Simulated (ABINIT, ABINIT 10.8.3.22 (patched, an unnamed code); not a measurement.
## Converging GW for Li2HN (R3m) in ABINIT

Aim: raise bands and screening cutoff together for Li2HN (R3m) and follow gap and time.

Main program and level: ABINIT 10.8.3.22 (patched build); PBEsol and many-body steps on it, plane waves.

## 1. Starting point

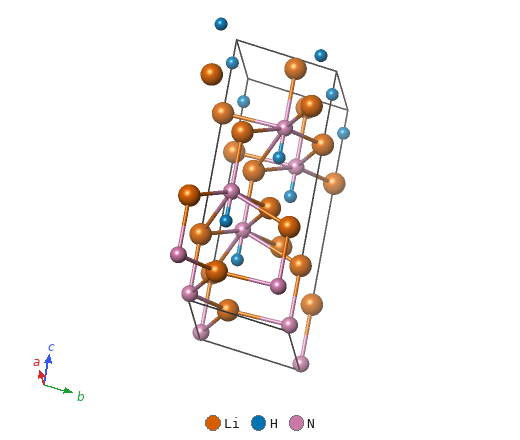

Start, viewed from a free direction; lithium orange, hydrogen blue, nitrogen pink. 2×1×1 cells are drawn. This picture shows the conventional cell, with its axes. Bonds to atoms that aren't drawn are left out. Some periodic images of atoms are drawn too.

The cell and positions are those that the Materials Project relaxed with its own functionals (PBE, PBE+U or r2SCAN), kept fixed.

## 2. Empty states on the mesh, 4×4×4 mesh, 91 bands

This step: ABINIT 10.8.3.22 (patched build); DFT, PBEsol, plane waves, norm-conserving pseudopotentials.

The sums over transitions need many empty states on a uniform mesh; this step solves for them.

Input file run.abi:

```
acell 3*1.0 Angstrom
rprim 
  1.801550854310 1.040125870694 3.032341226900
  -1.801550854310 1.040125870694 3.032341226900
  0.000000000000 -2.080251741389 3.032341226900
ntypat 3
znucl 3 1 7
natom 4
typat 1 1 2 3
xred 
  0.282210000000 0.282210000000 0.282210000000
  0.747246000000 0.747246000000 0.747246000000
  0.088517000000 0.088517000000 0.088517000000
  0.975026000000 0.975026000000 0.975026000000
pp_dirpath "pseudos"
pseudos "Li.upf, H.upf, N.upf"
ecut 36
ngkpt 4 4 4
nshiftk 1
shiftk 0 0 0
kptopt 1
chksymbreak 0
iscf -2
irdden 1
istwfk *1
nband 91
nbdbuf 8
tolwfr 1e-09
nstep 60
prtvol 0
indata_prefix "in"
outdata_prefix "out"
tmpdata_prefix "tmp"
```

Run with:

```console
$ abinit run.abi > log
```

Numbers of over 12 decimals in the logs are rounded to 6 here.

The log of the run:

```text
.Version 10.8.3.22 of ABINIT. v10.8.2 released Aug 2026.

 Symmetries : space group R3 m (#160); Bravais hR (rhombohedral)
[... echo of the input left out ...]
== DATASET  1 ==================================================================
-   mpi_nproc: 1, omp_nthreads: -1 (-1 if OMP is not activated)

--- !DatasetInfo
iteration_state: {dtset: 1, }
dimensions: {natom: 4, nkpt: 13, mband: 91, nsppol: 1, nspinor: 1, nspden: 1, mpw: 2393, }
cutoff_energies: {ecut:  36.0, pawecutdg:  -1.0, }
[...]
3.38784    3.46328    3.47474    3.47474    3.55878    3.55878    3.56822    3.60286
   3.60286    3.61822    3.61822    3.66678    3.68075    3.68075    3.72990    3.72993
   3.73372    3.75151    3.77851
 prteigrs : prtvol=0 or 1, do not print more k-points.

== END DATASET(S) ==============================================================
================================================================================

 -outvars: echo values of variables after computation  --------
            nband          91
             nkpt          13
          spgroup         160
 [... the other variables as echoed above ...]

 Calculation completed.
```

Elapsed: 65 s, on 1 MPI rank of Arm Neoverse V1, shared host; peak memory 0.1 GiB.

Numbers from this step:

```
gap                                                           : 2.408 eV
k of the valence top                                          : 0, 0, 0
k of the conduction bottom                                    : 0, 0, 0
least direct gap                                              : 2.408 eV
k points computed                                             : 13
lowest point of the top converged band, above the valence top : 89.4855 eV
```

On this mesh the gap is 2.408 eV.

The density comes from a self-consistent run that is not shown.

## 3. Screening, 4×4×4 mesh, 15 bands, screening to 62.6 eV

The RPA dielectric matrix is built and inverted for each q.

This step: RPA screening on PBEsol, plane waves, norm-conserving pseudopotentials.

Edit run.abi of step 2 so:

```diff
@@ -22,10 +22,11 @@
 chksymbreak 0
-iscf -2
-irdden 1
 istwfk *1
-nband 91
-nbdbuf 8
-tolwfr 1e-09
-nstep 60
-prtvol 0
+occopt 1
+irdwfk 1
+optdriver 3
+nband 15
+ecuteps 2.3
+inclvkb 2
+awtr 1
+symchi 1
 indata_prefix "in"
```

Run with:

```console
$ abinit run.abi > log
```

The log of the run:

```text
.Version 10.8.3.22 of ABINIT. v10.8.2 released Aug 2026.

 Symmetries : space group R3 m (#160); Bravais hR (rhombohedral)
[... echo of the input left out ...]
== DATASET  1 ==================================================================
-   mpi_nproc: 1, omp_nthreads: -1 (-1 if OMP is not activated)

--- !DatasetInfo
iteration_state: {dtset: 1, }
dimensions: {natom: 4, nkpt: 13, mband: 15, nsppol: 1, nspinor: 1, nspden: 1, mpw: 2393, }
cutoff_energies: {ecut:  36.0, pawecutdg:  -1.0, }
electrons: {nelect:   1.20000000E+01, charge:   0.00000000E+00, occopt:   1.00000000E+00, tsmear:   1.00000000E-02, }

 SCREENING: Calculation of the susceptibility and dielectric matrices

 Based on a program developped by R.W. Godby, V. Olevano, G. Onida, and L. Reining.
 Incorporated in ABINIT by V. Olevano, G.-M. Rignanese, and M. Torrent.
.Using double precision arithmetic ; gwpc =  8

[... cell and pseudopotentials left out ...]
--------------------------------------------------------------------------------

 ==== K-mesh for the wavefunctions ====
 Number of points in the irreducible wedge :    13
[... list of points left out ...]
 Together with  6 symmetry operations and time-reversal symmetry
 yields    64 points in the full Brillouin Zone.

 ==== Q-mesh for the screening function ====
 Number of points in the irreducible wedge :    13
[... list of points left out ...]
 Together with  6 symmetry operations and time-reversal symmetry
 yields    64 points in the full Brillouin Zone.

 setmesh: FFT mesh size selected  =    24x   24x   24
          total number of points  =        13824

 vcoul_init : cutoff-mode = AUXILIARY_FUNCTION
 q-points for optical limit:   1
     1)      0.000010    0.000020    0.000030

- screening: taking advantage of time-reversal symmetry
- Maximum band index for partially occupied states nbvw = 6
- Remaining bands to be divided among processors   nbcw = 9
- Number of bands treated by each node ~9

 Number of electrons calculated from density =   12.0000; Expected =   12.0000
 average of density, n =  0.052158
 r_s =    1.6603
 omega_plasma =   22.0301 [eV]

 calculating chi0 at frequencies [eV] :
  1    0.000000E+00    0.000000E+00
  2    0.000000E+00    2.203013E+01

--------------------------------------------------------------------------------
  q-point number  1        q = ( 0.000000, 0.000000, 0.000000) [r.l.u.]
--------------------------------------------------------------------------------
[... chi0 elements left out ...]
 For q-point:  0.000010 0.000020 0.000030
  dielectric constant =   3.6546
  dielectric constant without local fields =   4.0755

  Average fulfillment of the sum rule on Im[epsilon] for q-point    1 :     17.94  [%]
[... wings left out ...]
  q-point number  2        q = ( 0.250000, 0.000000, 0.000000) [r.l.u.]
--------------------------------------------------------------------------------
[... chi0 elements left out ...]
  Average fulfillment of the sum rule on Im[epsilon] for q-point    2 :     41.95  [%]

 [... 11 further q-points ...]
```

Run time: 6.6 s. Hardware: 1 MPI rank; peak memory 0.14 GiB.

Numbers from this step:

```yaml
eps_infinity_with_local_fields_on_this_mesh_along_the_program_s_q_direction: 3.655
the_same_without_local_fields: 4.075
plasma_frequency: 22.03 eV
plane_waves_in_the_screening_matrix: 33
```

Local fields lower ε∞ by 10 %. On a Γ-centred mesh this coarse the value itself is usually too large, while a short band sum pulls it down.

## 4. 15 bands, 62.6 eV

The self-energy is evaluated for the states that the input lists, and the levels follow from it, in one-shot runs by the linearised quasiparticle equation.

This step: G0W0 on PBEsol, plane waves, norm-conserving pseudopotentials.

Edit run.abi of step 3 so:

```diff
@@ -25,8 +25,15 @@
 irdwfk 1
-optdriver 3
+optdriver 4
 nband 15
+gwcalctyp 0
+ecutsigx 36
+symsigma 1
+nkptgw 1
+kptgw 
+  0.0000000000 0.0000000000 0.0000000000
+bdgw 
+  5 8
 ecuteps 2.3
-inclvkb 2
-awtr 1
-symchi 1
+irdscr 1
+ppmodel 1
 indata_prefix "in"
```

Run with:

```console
$ abinit run.abi > log
```

The log of the run:

```text
.Version 10.8.3.22 of ABINIT. v10.8.2 released Aug 2026.

 Symmetries : space group R3 m (#160); Bravais hR (rhombohedral)
[... echo of the input left out ...]
== DATASET  1 ==================================================================
-   mpi_nproc: 1, omp_nthreads: -1 (-1 if OMP is not activated)

--- !DatasetInfo
iteration_state: {dtset: 1, }
dimensions: {natom: 4, nkpt: 13, mband: 15, nsppol: 1, nspinor: 1, nspden: 1, mpw: 2393, }
cutoff_energies: {ecut:  36.0, pawecutdg:  -1.0, }
electrons: {nelect:   1.20000000E+01, charge:   0.00000000E+00, occopt:   1.00000000E+00, tsmear:   1.00000000E-02, }

 SIGMA: Calculation of the GW corrections

 Based on a program developped by R.W. Godby, V. Olevano, G. Onida, and L. Reining.
 Incorporated in ABINIT by V. Olevano, G.-M. Rignanese, and M. Torrent.
.Using double precision arithmetic ; gwpc =  8

[... cell and pseudopotentials left out ...]
--------------------------------------------------------------------------------

 ==== K-mesh for the wavefunctions ====
 Number of points in the irreducible wedge :    13
[... list of points left out ...]
 Together with  6 symmetry operations and time-reversal symmetry
 yields    64 points in the full Brillouin Zone.

 ==== Q-mesh for screening function ====
 Number of points in the irreducible wedge :    13
[... list of points left out ...]
 Together with  6 symmetry operations and time-reversal symmetry
 yields    64 points in the full Brillouin Zone.

 vcoul_init : cutoff-mode = AUXILIARY_FUNCTION
 q-points for optical limit:   1
     1)      0.000010    0.000020    0.000030
 setmesh: FFT mesh size selected  =    40x   40x   40
          total number of points  =        64000

 Number of electrons calculated from density =   12.0000; Expected =   12.0000
 average of density, n =  0.052158
 r_s =    1.6603
 omega_plasma =   22.0301 [eV]

 === KS Band Gaps ===
  >>>> For spin  1
   Minimum direct gap =   2.4084 [eV], located at k-point      :   0.0000  0.0000  0.0000
   Fundamental gap    =   2.4084 [eV], Top of valence bands at :   0.0000  0.0000  0.0000
                                       Bottom of conduction at :   0.0000  0.0000  0.0000
 SIGMA fundamental parameters:
 PLASMON POLE MODEL  1
 number of plane-waves for SigmaX                 2373
 number of plane-waves for SigmaC and W             33
 number of plane-waves for wavefunctions          2373
 number of bands                                    15
 number of independent spin polarizations            1
 number of spinorial components                      1
 number of k-points in IBZ                          13
 number of q-points in IBZ                          13
 number of symmetry operations                       6
 number of k-points in BZ                           64
 number of q-points in BZ                           64
 number of frequencies for dSigma/dE                 9
 frequency step for dSigma/dE [eV]                0.25
 number of omega for Sigma on real axis              0
 max omega for Sigma on real axis  [eV]           0.00
 zcut for avoiding poles [eV]                     0.10

 EPSILON^-1 parameters (SCR file):
 dimension of the eps^-1 matrix on file             33
 dimension of the eps^-1 matrix used                33
 number of plane-waves for wavefunctions          2373
 number of bands                                    15
 number of q-points in IBZ                          13
 number of frequencies                               2
 number of real frequencies                          1
 number of imag frequencies                          1

 matrix elements of self-energy operator (all in [eV])

 Perturbative Calculation

--- !SelfEnergy_ee
iteration_state: {dtset: 1, }
kpoint     : [   0.000,    0.000,    0.000, ]
spin       : 1
KS_gap     :    2.408
QP_gap     :    3.880
Delta_QP_KS:    1.471
data: !SigmaeeData |
     Band     E0 <VxcDFT>   SigX SigC(E0)      Z dSigC/dE  Sig(E)    E-E0       E
        5   1.344 -15.942 -19.982   3.824   0.777  -0.288 -16.109  -0.167   1.177
        6   1.344 -15.942 -19.982   3.824   0.777  -0.288 -16.109  -0.167   1.177
        7   3.753 -10.253  -5.816  -2.854   0.824  -0.214  -8.949   1.304   5.057
        8   8.129  -9.332  -4.079  -3.008   0.828  -0.207  -7.473   1.859   9.987

== END DATASET(S) ==============================================================
================================================================================

 -outvars: echo values of variables after computation  --------
           etotal      0.0000000000E+00
            nband          15
             nkpt          13
          spgroup         160
 [... the other variables as echoed above ...]

 Calculation completed.
```

Wall time 2.4 s (1 MPI rank); peak memory 0.16 GiB.

Numbers from this step:

* G0W0 gap on the points computed: 3.880 eV
* starting gap on the mesh: 2.408 eV
* k of the valence top: 0, 0, 0
* k of the conduction bottom: 0, 0, 0
* Z at the valence top: 0.777
* Z at the conduction bottom: 0.824
* least direct G0W0 gap on the computed points: 3.880 eV

The gap on the mesh goes from 2.41 eV to 3.88 eV, a correction of +1.47 eV.

## 5. Screening, 4×4×4 mesh, 37 bands, screening to 114.3 eV

This step: RPA screening on PBEsol, plane waves, norm-conserving pseudopotentials.

Edit run.abi of step 4 so:

```diff
@@ -25,15 +25,8 @@
 irdwfk 1
-optdriver 4
-nband 15
-gwcalctyp 0
-ecutsigx 36
-symsigma 1
-nkptgw 1
-kptgw 
-  0.0000000000 0.0000000000 0.0000000000
-bdgw 
-  5 8
-ecuteps 2.3
-irdscr 1
-ppmodel 1
+optdriver 3
+nband 37
+ecuteps 4.2
+inclvkb 2
+awtr 1
+symchi 1
 indata_prefix "in"
```

Run with:

```console
$ abinit run.abi > log
```

The log of the run:

```text
.Version 10.8.3.22 of ABINIT. v10.8.2 released Aug 2026.

 Symmetries : space group R3 m (#160); Bravais hR (rhombohedral)
[... echo of the input left out ...]
== DATASET  1 ==================================================================
-   mpi_nproc: 1, omp_nthreads: -1 (-1 if OMP is not activated)

--- !DatasetInfo
iteration_state: {dtset: 1, }
dimensions: {natom: 4, nkpt: 13, mband: 37, nsppol: 1, nspinor: 1, nspden: 1, mpw: 2393, }
cutoff_energies: {ecut:  36.0, pawecutdg:  -1.0, }
electrons: {nelect:   1.20000000E+01, charge:   0.00000000E+00, occopt:   1.00000000E+00, tsmear:   1.00000000E-02, }

 SCREENING: Calculation of the susceptibility and dielectric matrices

 Based on a program developped by R.W. Godby, V. Olevano, G. Onida, and L. Reining.
 Incorporated in ABINIT by V. Olevano, G.-M. Rignanese, and M. Torrent.
.Using double precision arithmetic ; gwpc =  8

[... cell and pseudopotentials left out ...]
--------------------------------------------------------------------------------

 ==== K-mesh for the wavefunctions ====
 Number of points in the irreducible wedge :    13
[... list of points left out ...]
 Together with  6 symmetry operations and time-reversal symmetry
 yields    64 points in the full Brillouin Zone.

 ==== Q-mesh for the screening function ====
 Number of points in the irreducible wedge :    13
[... list of points left out ...]
 Together with  6 symmetry operations and time-reversal symmetry
 yields    64 points in the full Brillouin Zone.

 setmesh: FFT mesh size selected  =    25x   25x   25
          total number of points  =        15625

 vcoul_init : cutoff-mode = AUXILIARY_FUNCTION
 q-points for optical limit:   1
     1)      0.000010    0.000020    0.000030

- screening: taking advantage of time-reversal symmetry
- Maximum band index for partially occupied states nbvw = 6
- Remaining bands to be divided among processors   nbcw = 31
- Number of bands treated by each node ~31

 Number of electrons calculated from density =   12.0000; Expected =   12.0000
 average of density, n =  0.052158
 r_s =    1.6603
 omega_plasma =   22.0301 [eV]

 calculating chi0 at frequencies [eV] :
  1    0.000000E+00    0.000000E+00
  2    0.000000E+00    2.203013E+01

--------------------------------------------------------------------------------
  q-point number  1        q = ( 0.000000, 0.000000, 0.000000) [r.l.u.]
--------------------------------------------------------------------------------
[... chi0 elements left out ...]
 For q-point:  0.000010 0.000020 0.000030
  dielectric constant =   3.6342
  dielectric constant without local fields =   4.1518

  Average fulfillment of the sum rule on Im[epsilon] for q-point    1 :     50.84  [%]
[... wings left out ...]
  q-point number  2        q = ( 0.250000, 0.000000, 0.000000) [r.l.u.]
--------------------------------------------------------------------------------
[... chi0 elements left out ...]
  Average fulfillment of the sum rule on Im[epsilon] for q-point    2 :     68.56  [%]

 [... 11 further q-points ...]
```

It took 21 s on 1 MPI rank; peak memory 0.19 GiB.

This step gave:

```yaml
eps_infinity_with_local_fields_on_this_mesh_along_the_program_s_q_direction: 3.634
the_same_without_local_fields: 4.152
plasma_frequency: 22.03 eV
plane_waves_in_the_screening_matrix: 101
```

[end of part 1 of 2]

[Paths, hosts, dates, memory and timing lines, banners, echoed tables and standing remarks are left out of the program output.]

[Logs are printed without paths, hosts, clocks, repeated set-up lines and the standing remarks that a program may print on its own settings, such as how far it seeks lower states.]

[Runs of the session that timed out or met a known fault of the program may be left out.]

[Hosts, paths, dates, database ids (printed as entryN), source tags and the programs' standing remarks are cut or masked in the printed files.]

[G0W0 gaps are taken among the corrected bands and points alone; a level outside them can change the order at an edge.]

[Where the unnamed code stands beside ABINIT at settings called matched, ABINIT's density can come from a denser mesh and the files from another edition; pairs whose starting gaps differed by over 0.03 eV were left out, so agreement reads better than it is.]
